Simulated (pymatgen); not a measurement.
# One pattern, four candidates

The powder pattern below belongs to one of these crystals of the zinc blende type: ZnS (a = 5.41 Å), GaSb (a = 6.10 Å), AlAs (a = 5.66 Å) or InP (a = 5.87 Å). It was simulated for Cu Kα radiation (1.5418 Å). Which one?

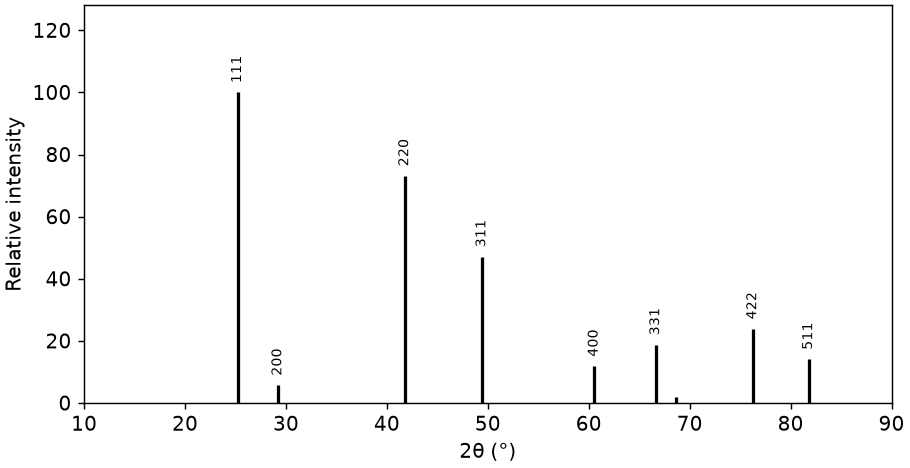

**Answer.** (311) stands at 2θ = 49.41°, so d = 1.5418 / (2 sin 24.705°) = 1.845 Å and a = d√11 = 6.12 Å. That is GaSb.

Measured cost: 2.1 s on 1 thread of Arm Neoverse N1, shared host (pymatgen, X-ray powder pattern, GaSb).
